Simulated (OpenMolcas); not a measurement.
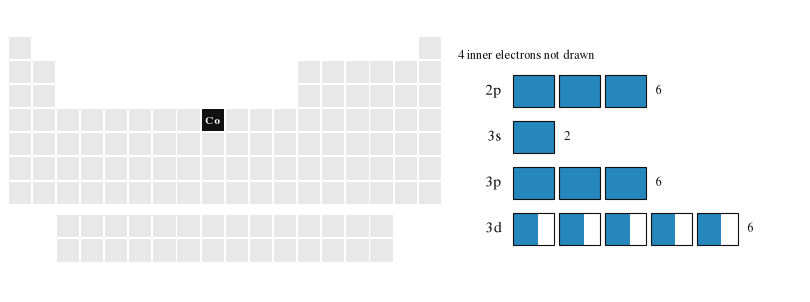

Left, the place of cobalt in the periodic table; right, the outer shells of the leading configuration of the lowest level: a box for each of the 2l + 1 orbitals, shaded by the share of the shell that is filled, with the electron count at the right.

Multiconfigurational calculation: Co³⁺ (part 1 of 2)

Co³⁺, among 5 point charges of −2.5 e at 2.1 Å, square pyramid (C4v), axial distortion 0.95, whose field is part of the energies. Computed at this level: state-averaged CASSCF, active space 6 electrons in the shell 3d, basis ANO-RCC-VDZP, DKH2 scalar Hamiltonian, spin-orbit coupling by RASSI with atomic mean-field integrals (OpenMolcas).

**Output (extracts)**
```
--- SEWARD ---
Basis set label: CO.ANO-RCC...5S4P2D1F.

      Electronic valence basis set:
      ------------------
      Associated Effective Charge  27.000000 au
      Associated Actual Charge     27.000000 au
      Nuclear Model: Point charge

      Shell  nPrim  nBasis  Cartesian Spherical Contaminant
         s      21       5        X
         p      15       4        X
         d      10       2                 X
         f       6       1                 X
                  Relativistic Douglas-Kroll-Hess integrals:
                    - DKH order of Hamiltonian: 2
                    - DKH order of Properties : 0
                  Atomic mean-field integrals
--- RASSCF ---
Wave function specifications:
      -----------------------------

      Number of closed shell electrons          18
      Number of electrons in active shells       6
      Max number of holes in RAS1 space          0
      Max nr of electrons in RAS3 space          0
      Number of inactive orbitals                9
      Number of active orbitals                  5
      Number of secondary orbitals              20
      Spin quantum number                      2.0
      State symmetry                             1
Orbital specifications:
      -----------------------

      Symmetry species                           1
                                                 a
      Frozen orbitals                            0
      Inactive orbitals                          9
      Active orbitals                            5
      RAS1 orbitals                              0
      RAS2 orbitals                              5
      RAS3 orbitals                              0
      Secondary orbitals                        20
      Deleted orbitals                           0
      Number of basis functions                 34
      Number of CSFs                             5
      Number of root(s) required                 5
      Iter CI   SX   CI       RASSCF       Energy    max ROT     max BLB   max BLB  Level Ln srch  Step   QN
          iter iter root      energy       change     param      element    value   shift minimum  type update
 Nr of preliminary CI iterations:   1
      Total energies have been shifted. Add                -1000.00 au
        1   1    8    0  -399.06199708    0.00E+00  -1.66E-01*  14  27 1  5.31E-01*  0.24   0.00    SX    NO
        2   1    8    0  -399.38099989   -3.19E-01*  4.18E-02    9  22 1  3.11E-01*  0.66   0.00    SX    NO
        3   1    8    0  -399.41757146   -3.66E-02* -1.97E-02    7  20 1 -6.45E-02*  0.50   0.00    SX    NO
        4   1    8    0  -399.42175917   -4.19E-03*  1.06E-02    9  22 1  3.42E-02*  0.56   0.00    SX    NO
        5   1    7    0  -399.42253673   -7.78E-04* -3.31E-03    7  20 1 -1.27E-02*  0.53   0.81    QN   YES
        6   1    7    0  -399.42269873   -1.62E-04* -1.44E-03   12  19 1  2.61E-03*  0.54   1.44    LS   YES
        7   1    7    0  -399.42271527   -1.65E-05*  2.59E-03   12  25 1 -2.68E-03*  0.54   1.01    QN   YES
        8   1    6    0  -399.42273474   -1.95E-05*  1.12E-03   12  25 1 -9.85E-04*  0.54   1.43    LS   YES
        9   1    6    0  -399.42273671   -1.97E-06*  3.62E-04    9  22 1 -3.12E-04*  0.54   1.00    QN   YES
       10   1    6    0  -399.42273713   -4.26E-07*  2.20E-04   12  16 1  1.08E-04*  0.54   1.61    LS   YES
       11   1    6    0  -399.42273720   -7.08E-08*  1.01E-04    9  22 1  7.87E-05   0.54   1.00    QN   YES
       12   1    5    0  -399.42273722   -1.33E-08*  1.03E-04    9  22 1  2.80E-05   0.54   1.77    QN   YES
       13   1    4    0  -399.42273722   -4.21E-09  -6.27E-06    9  22 1 -8.04E-06   0.54   1.03    QN   YES
      Convergence after 13 iterations
       14   1    4    0  -399.42273722   -9.03E-11  -6.27E-06    9  22 1 -2.84E-06   0.54   1.03    QN   YES
      Natural orbitals and occupation numbers for root  1
      sym 1:   2.000000   1.000000   1.000000   1.000000   1.000000
      Natural orbitals and occupation numbers for root  2
      sym 1:   1.000000   1.000000   1.000000   2.000000   1.000000
      Natural orbitals and occupation numbers for root  3
      sym 1:   1.000000   2.000000   1.000000   1.000000   1.000000
::    RASSCF root number  1 Total energy:  -1399.43746200
::    RASSCF root number  2 Total energy:  -1399.43282360
::    RASSCF root number  3 Total energy:  -1399.43282360
::    RASSCF root number  4 Total energy:  -1399.41340510
::    RASSCF root number  5 Total energy:  -1399.39717182
--- RASSCF ---
Wave function specifications:
      -----------------------------

      Number of closed shell electrons          18
      Number of electrons in active shells       6
      Max number of holes in RAS1 space          0
      Max nr of electrons in RAS3 space          0
      Number of inactive orbitals                9
      Number of active orbitals                  5
      Number of secondary orbitals              20
      Spin quantum number                      1.0
      State symmetry                             1
Orbital specifications:
      -----------------------

      Symmetry species                           1
                                                 a
      Frozen orbitals                            0
      Inactive orbitals                          9
      Active orbitals                            5
      RAS1 orbitals                              0
      RAS2 orbitals                              5
      RAS3 orbitals                              0
      Secondary orbitals                        20
      Deleted orbitals                           0
      Number of basis functions                 34
      Number of CSFs                            45
      Number of root(s) required                45
      Iter CI   SX   CI       RASSCF       Energy    max ROT     max BLB   max BLB  Level Ln srch  Step   QN
          iter iter root      energy       change     param      element    value   shift minimum  type update
 Nr of preliminary CI iterations:   1
      Total energies have been shifted. Add                -1000.00 au
        1   1    7    0  -399.24479873    0.00E+00  -8.21E-03   14  27 1 -2.24E-02*  0.53   0.00    SX    NO
        2   1    7    0  -399.24557701   -7.78E-04* -1.55E-03    7  22 1 -1.72E-02*  0.51   0.00    SX    NO
        3   1    7    0  -399.24566988   -9.29E-05* -1.08E-03   14  27 1 -2.77E-03*  0.52   0.00    SX    NO
        4   1    7    0  -399.24568429   -1.44E-05* -3.80E-04    8  20 1 -2.36E-03*  0.51   0.00    SX    NO
        5   1    6    0  -399.24568690   -2.62E-06*  1.86E-04    7  22 1  6.26E-04*  0.51   0.78    QN   YES
        6   1    6    0  -399.24568749   -5.85E-07* -1.70E-04   10  19 1 -1.13E-04*  0.51   1.34    QN   YES
        7   1    5    0  -399.24568760   -1.06E-07* -5.28E-05   11  24 1  4.45E-05   0.51   1.23    QN   YES
        8   1    4    0  -399.24568760   -9.12E-09   5.83E-06   11  24 1  1.53E-05   0.51   1.15    QN   YES
      Convergence after  8 iterations
        9   1    4    0  -399.24568760   -4.09E-10   5.83E-06   11  24 1  2.05E-06   0.51   1.15    QN   YES
      Natural orbitals and occupation numbers for root  1
      sym 1:   1.709961   1.143166   0.977998   1.790388   0.378487
      Natural orbitals and occupation numbers for root  2
      sym 1:   0.977998   1.790388   1.709961   1.143166   0.378487
      Natural orbitals and occupation numbers for root  3
      sym 1:   1.875918   1.001025   1.787293   1.001025   0.334738
::    RASSCF root number  1 Total energy:  -1399.32029972
::    RASSCF root number  2 Total energy:  -1399.32029972
::    RASSCF root number  3 Total energy:  -1399.31907741
::    RASSCF root number  4 Total energy:  -1399.31542312
::    RASSCF root number  5 Total energy:  -1399.31455998
::    RASSCF root number  6 Total energy:  -1399.31455998
::    RASSCF root number  7 Total energy:  -1399.31336826
::    RASSCF root number  8 Total energy:  -1399.30985391
::    RASSCF root number  9 Total energy:  -1399.30931925
::    RASSCF root number 10 Total energy:  -1399.30931925
::    RASSCF root number 11 Total energy:  -1399.30864692
::    RASSCF root number 12 Total energy:  -1399.29974581
::    RASSCF root number 13 Total energy:  -1399.29974581
::    RASSCF root number 14 Total energy:  -1399.29909507
::    RASSCF root number 15 Total energy:  -1399.29459263
::    RASSCF root number 16 Total energy:  -1399.29418199
::    RASSCF root number 17 Total energy:  -1399.29272688
::    RASSCF root number 18 Total energy:  -1399.29272688
::    RASSCF root number 19 Total energy:  -1399.28628997
::    RASSCF root number 20 Total energy:  -1399.28628997
::    RASSCF root number 21 Total energy:  -1399.28482578
::    RASSCF root number 22 Total energy:  -1399.28177827
::    RASSCF root number 23 Total energy:  -1399.27791125
::    RASSCF root number 24 Total energy:  -1399.27788487
::    RASSCF root number 25 Total energy:  -1399.27788487
::    RASSCF root number 26 Total energy:  -1399.26826492
::    RASSCF root number 27 Total energy:  -1399.26826492
::    RASSCF root number 28 Total energy:  -1399.26823284
::    RASSCF root number 29 Total energy:  -1399.26750679
::    RASSCF root number 30 Total energy:  -1399.26619944
--- RASSCF ---
Wave function specifications:
      -----------------------------

      Number of closed shell electrons          18
      Number of electrons in active shells       6
      Max number of holes in RAS1 space          0
      Max nr of electrons in RAS3 space          0
      Number of inactive orbitals                9
      Number of active orbitals                  5
      Number of secondary orbitals              20
      Spin quantum number                      0.0
      State symmetry                             1
Orbital specifications:
      -----------------------

      Symmetry species                           1
                                                 a
      Frozen orbitals                            0
      Inactive orbitals                          9
      Active orbitals                            5
      RAS1 orbitals                              0
      RAS2 orbitals                              5
      RAS3 orbitals                              0
      Secondary orbitals                        20
      Deleted orbitals                           0
      Number of basis functions                 34
      Number of CSFs                            50
      Number of root(s) required                50
      Iter CI   SX   CI       RASSCF       Energy    max ROT     max BLB   max BLB  Level Ln srch  Step   QN
          iter iter root      energy       change     param      element    value   shift minimum  type update
 Nr of preliminary CI iterations:   1
      Total energies have been shifted. Add                -1000.00 au
        1   1    7    0  -399.15760638    0.00E+00   3.68E-03   14  27 1 -1.05E-02*  0.51   0.00    SX    NO
        2   1    7    0  -399.15779861   -1.92E-04* -7.03E-04    7  22 1 -8.74E-03*  0.50   0.00    SX    NO
        3   1    7    0  -399.15782254   -2.39E-05*  4.96E-04    7  22 1  1.49E-03*  0.50   0.00    SX    NO
        4   1    6    0  -399.15782644   -3.91E-06* -1.72E-04    7  22 1 -1.26E-03*  0.50   0.00    SX    NO
        5   1    6    0  -399.15782719   -7.44E-07* -1.02E-04    7  22 1  3.59E-04*  0.50   0.77    QN   YES
        6   1    5    0  -399.15782736   -1.73E-07* -9.69E-05   10  19 1 -6.30E-05   0.50   1.30    QN   YES
        7   1    5    0  -399.15782739   -2.98E-08* -3.78E-05    7  22 1 -1.98E-05   0.50   1.29    QN   YES
        8   1    4    0  -399.15782739   -3.44E-09  -8.12E-06   14  27 1  6.36E-06   0.50   1.14    QN   YES
      Convergence after  8 iterations
        9   1    4    0  -399.15782739   -1.79E-10  -8.12E-06   10  16 1  2.16E-06   0.50   1.14    QN   YES
      Natural orbitals and occupation numbers for root  1
      sym 1:   1.965585   1.006086   1.006086   1.410579   0.611665
      Natural orbitals and occupation numbers for root  2
      sym 1:   1.981856   1.000527   1.000527   1.290412   0.726678
      Natural orbitals and occupation numbers for root  3
      sym 1:   1.757967   1.226439   0.978116   1.634560   0.402918
::    RASSCF root number  1 Total energy:  -1399.26572092
::    RASSCF root number  2 Total energy:  -1399.26515169
::    RASSCF root number  3 Total energy:  -1399.26425810
::    RASSCF root number  4 Total energy:  -1399.26425810
::    RASSCF root number  5 Total energy:  -1399.26403137
::    RASSCF root number  6 Total energy:  -1399.25621474
::    RASSCF root number  7 Total energy:  -1399.25463043
::    RASSCF root number  8 Total energy:  -1399.25463043
::    RASSCF root number  9 Total energy:  -1399.25215133
::    RASSCF root number 10 Total energy:  -1399.25112152
::    RASSCF root number 11 Total energy:  -1399.25026974
::    RASSCF root number 12 Total energy:  -1399.25026974
::    RASSCF root number 13 Total energy:  -1399.25014481
::    RASSCF root number 14 Total energy:  -1399.23733208
::    RASSCF root number 15 Total energy:  -1399.23508277
::    RASSCF root number 16 Total energy:  -1399.23478652
::    RASSCF root number 17 Total energy:  -1399.23478652
::    RASSCF root number 18 Total energy:  -1399.23466394
::    RASSCF root number 19 Total energy:  -1399.23354526
::    RASSCF root number 20 Total energy:  -1399.23294226
::    RASSCF root number 21 Total energy:  -1399.23294226
::    RASSCF root number 22 Total energy:  -1399.23276683
::    RASSCF root number 23 Total energy:  -1399.21601189
::    RASSCF root number 24 Total energy:  -1399.21460172
::    RASSCF root number 25 Total energy:  -1399.20192072
::    RASSCF root number 26 Total energy:  -1399.19433172
::    RASSCF root number 27 Total energy:  -1399.19433172
::    RASSCF root number 28 Total energy:  -1399.17966278
::    RASSCF root number 29 Total energy:  -1399.17966278
::    RASSCF root number 30 Total energy:  -1399.17628592
--- RASSI ---
SPIN-FREE ENERGIES:
  (Shifted by EMIN (a.u.) =      -1399.4374620036)

 SF State       Relative EMIN(au)   Rel lowest level(eV)    D:o, cm**(-1)      L_eff

     1             0.0000000000        0.0000000000              0.0000         2.0
     2             0.0046384081        0.1262175142           1018.0129         2.0
     3             0.0046384081        0.1262175142           1018.0129         2.0
     4             0.0240569054        0.6546217456           5279.8805         2.0
     5             0.0402901886        1.0963518833           8842.6743         2.0
     6             0.1171622817        3.1881481013          25714.1486         4.6
     7             0.1171622817        3.1881481013          25714.1486         4.6
     8             0.1183845909        3.2214088274          25982.4144         4.5
     9             0.1220388870        3.3208472909          26784.4397         4.7
    10             0.1229020263        3.3443345087          26973.8769         4.9
    11             0.1229020263        3.3443345087          26973.8769         4.9
    12             0.1240937451        3.3767628275          27235.4290         4.9
    13             0.1276080910        3.4723930526          28006.7387         4.6
    14             0.1281427518        3.4869419128          28124.0832         4.6
    15             0.1281427518        3.4869419128          28124.0832         4.6
    16             0.1288150871        3.5052370881          28271.6437         4.7
    17             0.1377161957        3.7474485943          30225.2113         2.8
    18             0.1377161957        3.7474485943          30225.2113         2.8
    19             0.1383669351        3.7651561158          30368.0321         3.3
    20             0.1428693731        3.8876736939          31356.2030         2.2
    21             0.1432800183        3.8988479194          31446.3292         3.1
    22             0.1447351238        3.9384433566          31765.6879         3.3
    23             0.1447351238        3.9384433566          31765.6879         3.3
    24             0.1511720372        4.1136006951          33178.4271         2.7
    25             0.1511720372        4.1136006951          33178.4271         2.7
    26             0.1526362279        4.1534433525          33499.7799         3.5
    27             0.1556837347        4.2363702370          34168.6303         3.9
    28             0.1595507513        4.3415971205          35017.3423         3.9
    29             0.1595771361        4.3423150870          35023.1331         3.8
    30             0.1595771361        4.3423150870          35023.1331         3.8
    31             0.1691970855        4.6040872447          37134.4680         4.0
    32             0.1691970855        4.6040872447          37134.4680         4.0
    33             0.1692291669        4.6049602251          37141.5090         4.0
    34             0.1699552183        4.6247170906          37300.8589         4.1
    35             0.1712625589        4.6602916403          37587.7870         4.0
    51             0.1717410811        4.6733128921          37692.8105         5.8
    52             0.1723103160        4.6888025625          37817.7431         5.9
    53             0.1732039061        4.7131183873          38013.8634         5.6
    54             0.1732039061        4.7131183873          38013.8634         5.6
    55             0.1734306310        4.7192878881          38063.6238         5.3
Eigenvalues of complex Hamiltonian:
   -----------------------------------
  (Shifted by EMIN (a.u.) =      -1399.4374620036)

 SO State       Relative EMIN(au)   Rel lowest level(eV)    D:o, cm**(-1)     J-value
```

(Continued in part 2.) Outcome of the run: converged.

The OpenMolcas run behind this took 21 s on one thread (processor not recorded). Command: `OMP_NUM_THREADS=1 MOLCAS_MEM=1689 MOLCAS_PROJECT=a pymolcas a.inp > a.log`.
